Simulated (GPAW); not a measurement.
# A GW chain in GPAW: GeAs (P-1), part 2 of 2

Aim: the G0W0 gap of GeAs (P-1) on LDA, step by step.

GPAW 26.7.0; LDA and many-body steps on it, plane waves. Known limits of the many-body steps: not at the basis limit; no spin-orbit coupling; coarse k mesh.

So far. Step 3 (Bands along the symmetry lines): The gap is 0.438 eV, as in the run before at this level. Step 4 (Empty states on the mesh, 4×2×2 mesh, 247 bands): On this mesh the gap is 0.438 eV.

## 5. Screening and self-energy, 4×2×2 mesh, 237 bands, screening to 50 eV

G0W0 replaces the xc potential by the self-energy, built once from these orbitals. Only a window of levels is corrected, while the sums run over the empty bands that the input names.

This step: G0W0 on LDA, plane waves, PAW.

run.py

```python
import json
import numpy as np
from gpaw.mpi import world
from gpaw.response.g0w0 import G0W0

gw = G0W0('full.gpw',
    filename='gw',
    kpts=[0, 3],
    bands=(25, 29),
    ecut=50,
    nbands=237,
    integrate_gamma='WS',
    ppa=True)
gw.calculate()
res = {mode: {k: v for k, v in r.items() if k != 'sigma_eskwn'}
       for mode, r in gw.all_results.items()}

if world.rank == 0:
    with open('result.json', 'w') as f:
        json.dump(res, f, default=lambda x: x.tolist())
```

Run with:

```console
> mpirun -n 8 gpaw python run.py
```

Numbers of over 12 decimals in the logs are rounded to 6 here.

What it wrote:

```text
Using integrator: PointIntegrator
FrequencyGridDescriptor(from 0.000+0.000j to 0.000+27.211j eV, 2 points)
Nonperiodic BCs:  [False False False]
Using integrator: PointIntegrator
FrequencyGridDescriptor(from 0.000+0.000j to 0.000+27.211j eV, 2 points)
Nonperiodic BCs:  [False False False]
  ___  _ _ _
 |   || | | |
 | | || | | |
 |__ ||_____|
 |___|

BZ k-points: Symmetries present (total): 2

  [... matrices ...]
16 k-points: 4 x 2 x 2 Monkhorst-Pack grid + [1/8,1/4,1/4]
12 k-points in the irreducible part of the Brillouin zone
       k-points in crystal coordinates                weights
   0:     0.00000000    0.00000000    0.00000000          1/16
   1:     0.00000000    0.00000000    0.50000000          1/16
   2:     0.00000000    0.50000000    0.00000000          1/16
   3:     0.00000000    0.50000000    0.50000000          1/16
   4:     0.25000000    0.00000000    0.00000000          2/16
   5:     0.25000000    0.00000000    0.50000000          2/16
   6:     0.25000000    0.50000000    0.00000000          2/16
   7:     0.25000000    0.50000000    0.50000000          2/16
   8:     0.50000000    0.00000000    0.00000000          1/16
   9:     0.50000000    0.00000000    0.50000000          1/16
          ...
  11:     0.50000000    0.50000000    0.50000000          1/16

Distributing spins, k-points and bands (1 x 2 x 4) over 8 processes
Number of blocks: 1

Quasi particle states:
k-points (IBZ indices): [0, 3]
Band range: (25, 29)
  [... matrices ...]
Computational parameters:
Plane wave cut-off: 50 eV
Number of bands: 237
Coulomb cutoff: None
Broadening: 0.1 eV

fxc modes: GW
Kernel: RPA
Using Godby-Needs plasmon-pole approximation:
  Fitting energy: i*E0, E0 = 1.000 Hartree
Summing all q:

Calculating screened Coulomb potential
No Coulomb truncation
FrequencyGridDescriptor(from 0.000+0.000j to 0.000+27.211j eV, 2 points)
Removing empty qpoint cache files...

Calculating chi0 body with:
    Ground state adapter containing:
    Number of spins: 1
    Number of kpoints: 16
    Number of irreducible kpoints: 12
    Number of completely occupied states: 27
    Number of partially occupied states: 27
    Occupied states memory: 16.957397 M / cpu

    Linear response parametrization:
    q_c: [0.0, 0.0, 0.0]
    Number of frequency points: 2
    Planewave cutoff: 50.0
    Number of bands: 237
    Number of planewaves: 237
    Broadening (eta): 1e-06
    comm.size: 8
    kncomm.size: 8
    blockcomm.size: 1

    Memory estimate of potentially large arrays:
        chi0_wGG: 1.714142 M / cpu
Integrating chi0 body.

Symmetries of q_c:
    Direct symmetries (Uq -> q): 2
    Indirect symmetries (TUq -> q): 0
In total 2 allowed symmetries.

  [... matrices ...]
12 groups of equivalent kpoints. 25.0% reduction.

Integral kind: response function
Integrating chi0 head and wings.

Symmetries of q_c:
    Direct symmetries (Uq -> q): 2
    Indirect symmetries (TUq -> q): 0
In total 2 allowed symmetries.

  [... matrices ...]
12 groups of equivalent kpoints. 25.0% reduction.

Integral kind: response function wings

Calculating chi0 body with:
    Ground state adapter containing:
    Number of spins: 1
    Number of kpoints: 16
    Number of irreducible kpoints: 12
    Number of completely occupied states: 27
    Number of partially occupied states: 27
    Occupied states memory: 16.957397 M / cpu

    Linear response parametrization:
[... the further q-points ...]

Results:
f:      Occupation numbers
eps:     KS-eigenvalues [eV]
vxc:     KS vxc [eV]
exx:     Exact exchange [eV]
sigma:   Self-energies [eV]
dsigma:  Self-energy derivatives
Z:       Renormalization factors
qp:      QP-energies [eV]

k-point 0 (0): (0.000, 0.000, 0.000)                GW
band       f     eps     vxc     exx   sigma  dsigma       Z      qp
                                                                   GW
  25   1.000   3.520 -14.604 -15.967   1.715  -0.282   0.780   3.795
  26   1.000   3.671 -14.650 -16.009   1.730  -0.281   0.781   3.960
  27   0.000   5.495 -12.722  -8.829  -3.001  -0.266   0.790   6.200
  28   0.000   5.901 -12.952  -8.772  -3.243  -0.266   0.790   6.640

k-point 1 (3): (0.000, 0.500, 0.500)                GW
band       f     eps     vxc     exx   sigma  dsigma       Z      qp
                                                                   GW
  25   1.000   4.292 -14.186 -15.108   1.328  -0.286   0.778   4.608
  26   1.000   4.704 -14.437 -14.908   0.981  -0.279   0.782   5.103
  27   0.000   5.142 -13.980  -9.938  -2.893  -0.263   0.792   6.052
  28   0.000   5.424 -13.939  -9.959  -2.879  -0.270   0.787   6.290
```

It took 1.7 min on 8 MPI ranks of Arm Neoverse V2, shared host; peak memory 4.8 GiB.

This step gave:

```
G0W0 gap on the points computed              : 0.9490 eV
least direct G0W0 gap on the computed points : 0.9490 eV
Z at the valence top                         : 0.7816
Z at the conduction bottom                   : 0.7919
starting gap on the mesh                     : 0.4377 eV
k of the valence top                         : 0, 0.5, 0.5
k of the conduction bottom                   : 0, 0.5, 0.5
```

The gap on the mesh goes from 0.44 eV to 0.95 eV, a correction of +0.51 eV.

Limits: finite bands, cutoff and mesh; no spin-orbit coupling; coarse k mesh. v1 is the top filled band, c1 the lowest empty one. The levels before and after the correction (eV, zero at the valence-band top of each column):

|  | conduction bottom | valence top |
| --- | --- | --- |
| Kohn-Sham | 0.44 | 0.00 |
| G0W0 | 0.95 | 0.00 |

|  | level | energy (eV) |
| --- | --- | --- |
| Kohn-Sham | (0 0.5 0.5) v2 | -0.412 |
| Kohn-Sham | (0 0.5 0.5) v1 | 0.000 |
| Kohn-Sham | (0 0.5 0.5) c1 | 0.438 |
| Kohn-Sham | (0 0.5 0.5) c2 | 0.719 |
| G0W0 | (0 0.5 0.5) v2 | -0.495 |
| G0W0 | (0 0.5 0.5) v1 | 0.000 |
| G0W0 | (0 0.5 0.5) c1 | 0.949 |
| G0W0 | (0 0.5 0.5) c2 | 1.187 |

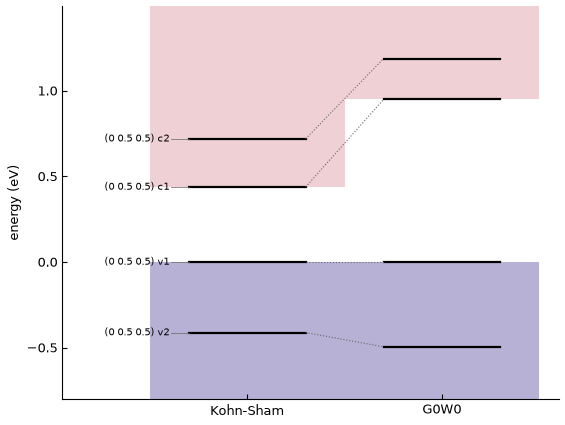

Levels before and after the correction. Shaded: valence and conduction bands.

## 6. Where the time went

Times are wall times on 8 MPI ranks of Arm Neoverse V2, shared host, good to a factor of about two.

| step | time | share | memory (GiB) |
| --- | --- | --- | --- |
| ground state | 60 s | 19 % | 2.1 |
| bands along the symmetry lines | 45 s | 14 % | 2.3 |
| empty states on the mesh | 1.8 min | 35 % | 2.3 |
| screening and self-energy | 1.7 min | 32 % | 4.8 |

## 7. Outcome

```yaml
lda_gap: 0.44 eV, direct
g0w0_gap_on_the_mesh: 0.95 eV
gw_settings: 4×2×2 mesh, 237 bands, screening to 50 eV, Godby-Needs plasmon pole
known_limits: not at the basis limit; no spin-orbit coupling; coarse k mesh
```

G0W0 moves the gap on the mesh from 0.44 eV to 0.95 eV (+0.51 eV), with Z of 0.78 and 0.79 at the edges. Only 2 of the mesh's irreducible points were corrected, so a valley elsewhere could overtake. Bands and cutoff are finite, so the gap is not at the basis limit. The miss can reach some tenths of an eV and take either sign; the mesh is an error of its own. These stock PAW sets were not made for GW; the filled d or f shell of As and Ge lies in the frozen core, which bears on start and correction. In the G0W0 run levels were corrected at 2 k points alone, so a gap called «on the mesh» is the least over those, and an edge elsewhere would be missed. The 4×2×2 mesh is coarse for this cell, which bears on the long-range parts of exchange and screening. The many-body steps are scalar-relativistic: spin-orbit coupling is not in them.

[Paths, hosts, dates, memory and timing lines, banners, echoed tables and standing remarks are left out of the program output.]

[Logs are printed without paths, hosts, clocks, repeated set-up lines and the standing remarks that a program may print on its own settings, such as how far it seeks lower states.]

[Runs of the session that timed out or met a known fault of the program may be left out.]

[Hosts, paths, dates, database ids (printed as entryN), source tags and the programs' standing remarks are cut or masked in the printed files.]
